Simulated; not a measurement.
**AlGaN2: single-point calculation**

System: AlGaN2 (P3m1, 4 atoms in the cell).
Method: DFT LDA, scalar-relativistic, plane waves, PAW, no spin polarisation.

The structure derives from a Materials Project entry. It belongs to a series of runs on one base structure; here: the database's cell and atoms. Figures and captions count atoms from 1; the log counts them from 0 in places.

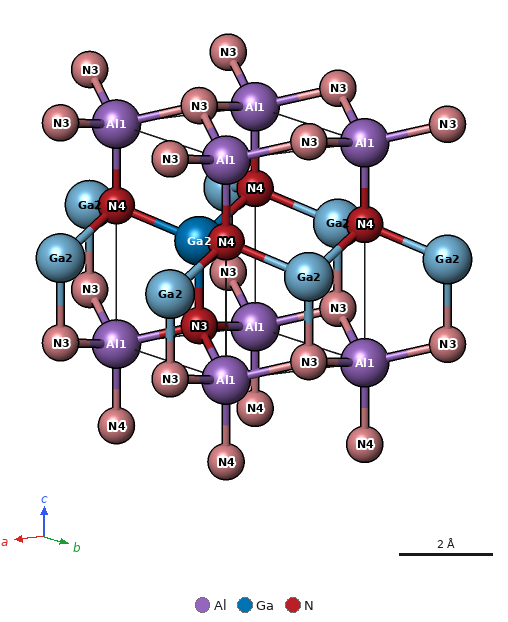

Fig. 1: The input geometry (ball-and-stick view of the cell of the calculation, seen at an oblique angle; neighbours outside the cell are drawn fainter; atoms are numbered from 1 in the order of the input). Near neighbours in the crystal (not all of them lie inside the picture): Al has 4 N at 1.89 to 1.90 Å; Ga has 4 N at 1.93 to 1.96 Å; N has 3 Al at 1.90 Å and 1 Ga at 1.96 Å; N has 1 Al at 1.89 Å and 3 Ga at 1.93 Å.

Input
```yaml
crystal:
  lattice:
    - [3.1452826441, 0.0, 0.0]
    - [-1.572641322, 2.7238946718, 0.0]
    - [0.0, 0.0, 5.09689373]
  atoms:
    - { symbol: Al, position: [0.0, 0.0, 0.99926377] }
    - { symbol: Ga, position: [0.66666667, 0.33333333, 0.49717421] }
    - { symbol: "N", position: [0.66666667, 0.33333333, 0.11180364] }
    - { symbol: "N", position: [0.0, 0.0, 0.62815839] }
basis:
  ecutwfc: 420
kpoints:
  mp_grid: { grid: [12, 12, 6] }
hamiltonian:
  xc: lda
scf:
  occupations: { method: gaussian, width: 0.02 }
output:
  forces: true
  stress: true
  eigenvalues: true
  populations: true
  write_density: true
  write_potential: true
  elf: true
  volumetric_format: npy
```

Launched with:
```bash
dft run input.yaml --threads 1 --pin off --max-ram 2560MiB --backend cpu --events-out ev --progress --plain --runs-dir out
```

Output
```
Engine: dft, x86_64-unknown-linux-gnu
Pseudopotentials: kind: paw
Pseudopotential: Al, paw, valence charge 3, recommended cutoff 420 eV (normal), Al.paw
Pseudopotential: Ga, paw, valence charge 13, recommended cutoff 420 eV (normal), Ga.paw
Pseudopotential: N, paw, valence charge 5, recommended cutoff 420 eV (normal), N.paw
Functional definition: SPW92
  exchange = slater_x
  correlation = pw_c
Crystal: 4 atoms, lattice volume = 43.667 Å³
Basis set: ecut = 420 eV, 845 PW (Γ)
Bands: 17, of which v1, the nominal top of the filled ones, is band 13 counted from 1 (12 counted from 0)
Symmetry: 6 space group operations
Space group: P3m1 (ITA 156), of the structure as read, at distance tolerance 3.5e-5 Å
k-points: 100 of 864 (time reversal used)
Non-local potential: Al, projectors of the file, l = 0: 2, l = 1: 2, l = 2: 1
Non-local potential: Ga, projectors of the file, l = 0: 2, l = 1: 2, l = 2: 3, l = 3: 1
Non-local potential: N, projectors of the file, l = 0: 2, l = 1: 2, l = 2: 1
PAW form: soft (Blöchl's): semilocal exchange-correlation on the pseudo side does not see the compensation charge
PAW frozen core: Al, regenerated for the run's functional, and the local potential with it (the file was generated under x = pbe(κ = 0.804, μ = 0.2195149727645171), c = pbe(β = 0.06672455060314922))
PAW frozen core: Ga, regenerated for the run's functional, and the local potential with it (the file was generated under x = pbe(κ = 0.804, μ = 0.2195149727645171), c = pbe(β = 0.06672455060314922))
PAW frozen core: N, regenerated for the run's functional, and the local potential with it (the file was generated under x = pbe(κ = 0.804, μ = 0.2195149727645171), c = pbe(β = 0.06672455060314922))
PAW one-centre angular grid: Al, 110 points (default); XC on 64 Gauss nodes
PAW one-centre angular grid: Ga, 590 points (default); XC on 64 Gauss nodes
PAW one-centre angular grid: N, 110 points (default); XC on 64 Gauss nodes
Initial density: superposition of atomic densities (neutral atoms: chi_scale 0, normalization atom), corrected by the library's trained network
Initial wavefunctions: pseudopotential atomic-orbital guess
Functional: x = slater, c = lda
SCF iter   1: F=—  HF=-4971.923025 eV  |F-HF|=—  |Δ(HF+E_count)|=         —  Δρ=1.18e-2  dr2=6.47e-2  ethr=1.77e-3  ⟨swp⟩=6.0  Hψ=8837  notcnv=0
preconditioner: auto → none  [insulator: Δε(μ)=2.816 eV  Ē_g=15.521 eV  σ=0.020 eV  W_gap=1.00  n_scr=10 (ndim 8)  ℏωp=28.7 eV  f_vac=0.000  D(μ)=0.00/eV (n_scr^D=0)  ε∞_Penn≈4.4]
SCF iter   2: F=—  HF=-4971.904688 eV  |F-HF|=—  |Δ(HF+E_count)|=   1.83e-2  Δρ=3.08e-3  dr2=3.28e-3  ethr=2.49e-4  ⟨swp⟩=2.6  Hψ=3238  notcnv=0
SCF iter   3: F=—  HF=-4971.903552 eV  |F-HF|=—  |Δ(HF+E_count)|=   1.14e-3  Δρ=1.11e-3  dr2=2.20e-4  ethr=1.26e-5  ⟨swp⟩=2.3  Hψ=2741  notcnv=0
SCF iter   4: F=—  HF=-4971.903488 eV  |F-HF|=—  |Δ(HF+E_count)|=   6.38e-5  Δρ=1.98e-4  dr2=1.37e-5  ethr=8.47e-7  ⟨swp⟩=2.3  Hψ=3033  notcnv=0
SCF iter   5: F=—  HF=-4971.903474 eV  |F-HF|=—  |Δ(HF+E_count)|=   1.42e-5  Δρ=5.63e-5  dr2=7.17e-7  ethr=5.26e-8  ⟨swp⟩=2.0  Hψ=2993  notcnv=0
SCF iter   6: F=-4971.903474 eV  HF=-4971.903474 eV  |F-HF|=8.02e-8  |Δ(HF+E_count)|=   4.62e-8  Δρ=9.90e-6  dr2=8.67e-8  ethr=3.85e-10  ⟨swp⟩=9.0  Hψ=12752  notcnv=0
SCF 1 converged in 6 iterations: F = -4971.903474 eV  dr2 = 8.67e-8
  greatest PAW one-centre occupation: 0.996 electrons in one spin orbital (limit 2), on the Ga atom at site 1 (counted from 0), in its partial waves of l = 2
SCF converged after 6 iterations
Free energy (F): -4971.903474 eV
Harris-Foulkes:  -4971.903474 eV  (|F-HF|=8.02e-8)
Internal energy: -4971.903474 eV  (E = F + TS)
E sigma→0 (E₀):  -4971.903474 eV
Fermi energy:    9.651072 eV
--- Per-component energies (eV) ---
  E_band       = -6.887748
  E_kinetic    = 405.447741
  E_local      = -2562.310099  (includes V_loc(G=0)·N_el)
  E_nonlocal   = 535.042001
  E_hartree    = 1161.129803
  E_xc         = -228.287087
  E_vxc        = -241.622390  (∫ρ·V_xc dr)
  E_paw        = -2597.053657  (= ΣΔE_a)
  E_vpaw       = -465.700075  (= ΣTr[D̂ρ^β])
  E_aug_tail   = 0.000123  (compensation charges beyond the density's cutoff)
  E_ewald      = -1687.816583
  E_core_change = 1.944285  (= ΣΔE_core)
  E_smearing   = -0.000000  (= −TS)
  E_closure    = 0.000000  (closes the sum)
  Σ components = -4971.903474   (vs F -4971.903474, Δ=0.00e0)
--- Forces (eV/Å), atoms counted from 1 ---
  atom   1  Al     0.00000000     0.00000000     0.02502826
  atom   2  Ga     0.00000000    -0.00000000     0.01267047
  atom   3  N      0.00000000     0.00000000     0.14008417
  atom   4  N     -0.00000000     0.00000000    -0.17794161
  max |Σ_I F_I| component: 1.59e-4 eV/Å
--- Stress (GPa, compression-positive) ---
       -5.065092       0.000000      -0.000000
        0.000000      -5.065092      -0.000000
       -0.000000      -0.000000      -4.850261
  P = ⅓ Tr σ = -4.9935 GPa (-49.935 kbar)
--- Band table (eV; the first three rows and the last of 100) ---
  k-point 0: bands = ["-7.3172", "-6.1099", "-5.0903", "-5.0903", "-4.8213", "-4.8213", "-3.8887", "1.5553", "7.1066", "7.1066", "8.0863", "8.2054", "8.2054", "11.0967", "13.6722", "17.7780", "18.5832"]
  k-point 1: bands = ["-7.2311", "-6.1352", "-5.0903", "-5.0903", "-4.8216", "-4.8216", "-4.1082", "1.9877", "7.1490", "7.1490", "7.4340", "8.1595", "8.1595", "11.6332", "13.7393", "17.6000", "18.5605"]
  k-point 2: bands = ["-7.0111", "-6.2227", "-5.0904", "-5.0904", "-4.8222", "-4.8222", "-4.5149", "3.0416", "6.1470", "7.2481", "7.2481", "8.0537", "8.0537", "12.5525", "13.8471", "17.2202", "18.1745"]
  k-point 99: bands = ["-6.2983", "-5.4391", "-4.9952", "-4.8983", "-4.8463", "-4.0028", "-2.9738", "2.0387", "3.2086", "3.9816", "4.2335", "6.9048", "7.0988", "14.6538", "15.0453", "15.3684", "15.7467"]
--- Löwdin populations: 4 sites ---
  site symbol       q [e]
     0     Al      1.9174
     1     Ga     12.2858
     2      N      5.9189
     3      N      5.7795
  spilling = 0.003788 (of n_electrons = 26.000000)
```

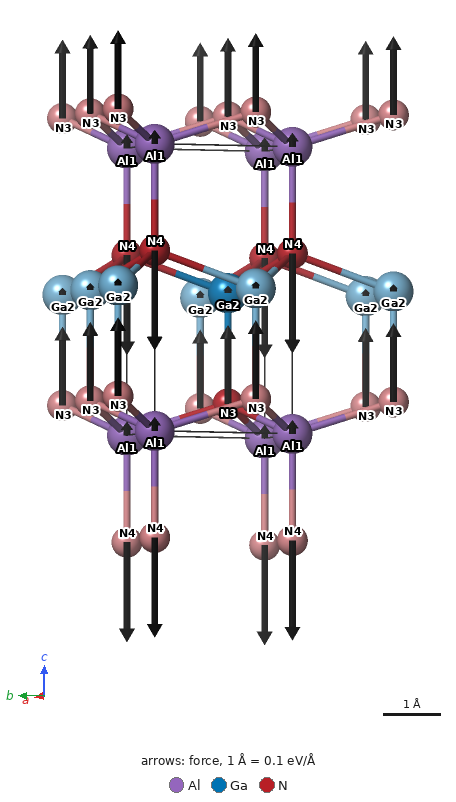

Fig. 2: Forces on the atoms as black arrows (ball-and-stick view of the cell of the calculation, seen at an oblique angle; neighbours outside the cell are drawn fainter; atoms are numbered from 1 in the order of the input). The largest act on N4 (0.18 eV/Å); N3 (0.14 eV/Å). The geometry is not a stationary point of this energy.

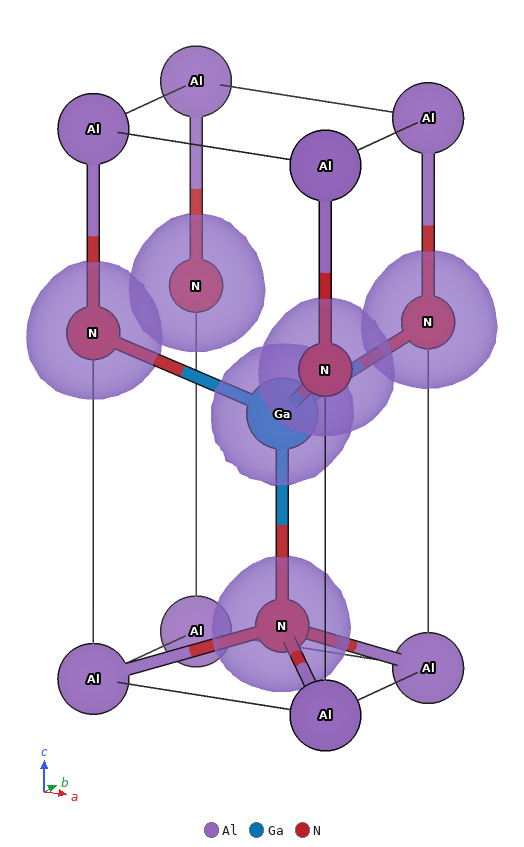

Fig. 3: Isosurface of the valence charge density (pseudo) at 1.5 e/Å³ (purple), seen slightly off an axis. Sticks mark near contacts. The outline is the cell set on symmetry axes. At this value the density breaks into separate islands; it holds about 50 % of the electrons treated as valence (semicore included). It is pinched off along the Al–N (1.89 Å) and Ga–N (1.93 Å) contacts. On the grid the lowest density along these lines, outside the cores, is 0.58 e/Å³ (Al–N, 1.89 Å) and 0.75 e/Å³ (Ga–N, 1.93 Å). Core electrons are frozen (PAW), so the fields are smoothed inside the atomic spheres.

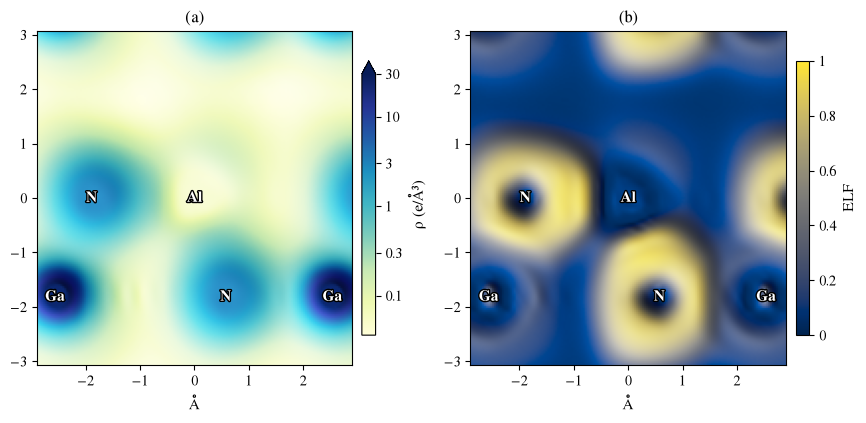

Fig. 4: (a) valence electron density; (b) electron localisation function on the (110) plane of the conventional cell. The section cuts through Al, Ga and N sites. Al–N (1.89 Å): ρ is about 0.7 e/Å³ halfway; the ELF is about 0.90 at the midpoint. Ga–N (1.93 Å): the density is about 0.76 e/Å³ at the midpoint; the ELF is about 0.50 at the midpoint. Away from the nuclei the density in this plane falls to 0.04 e/Å³ at its lowest.

Key numbers

```tsv
quantity	value
outcome	converged
space group (tolerance 0.01 Å)	P3m1 (156)
electrons treated	26
free energy	−4971.9035 eV
Fermi energy	9.651 eV
gap on the k-point mesh	2.89 eV
pressure	−4.99 GPa
largest force (length of the vector)	0.178 eV/Å
hardware	1 thread of AMD EPYC (Zen 3), 189 GiB of memory available, shared host
wall time	20 s
peak memory	0.4 GiB
```
